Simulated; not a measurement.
# How the lattice of KCl takes up heat

Sylvite (KCl, space group Fm3̄m, No. 225); a = 6.382 Å. The phonons behind the curve were computed with PBE from force constants that density-functional perturbation theory gave on 4 × 4 × 4 wavevectors (a plane-wave cutoff of 420 eV and 8 × 8 × 8 k-points), at the computed lattice constants.

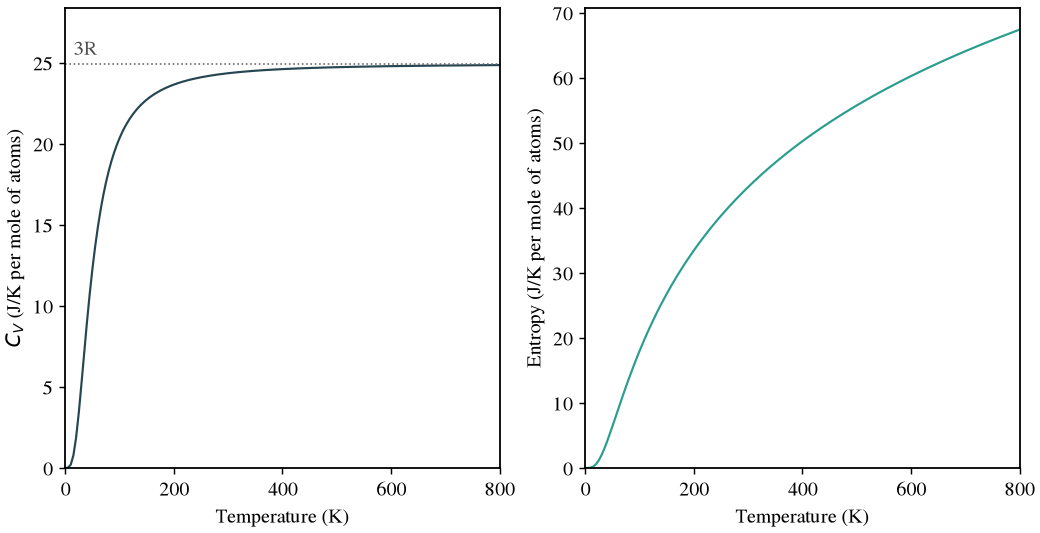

At 300 K the heat capacity is 24.4 J/K per mole of atoms, 98 % of the classical 3R = 24.9. It passes half of the classical value at 51 K. The highest phonon frequency is 196 cm⁻¹, which corresponds to 282 K: far below that temperature the stiffest modes are hardly excited. The vibrational entropy at 300 K is 43.2 J/K per mole of atoms. The calculation is harmonic and at constant volume, so a measured heat capacity at constant pressure lies somewhat higher at high temperature.

The run (DFPT phonons, PBE, KCl, 2 atoms, k-mesh 8×8×8, cutoff 420 eV, q-mesh 4×4×4) took 74 s on 4 threads of Arm Neoverse V1, shared host.
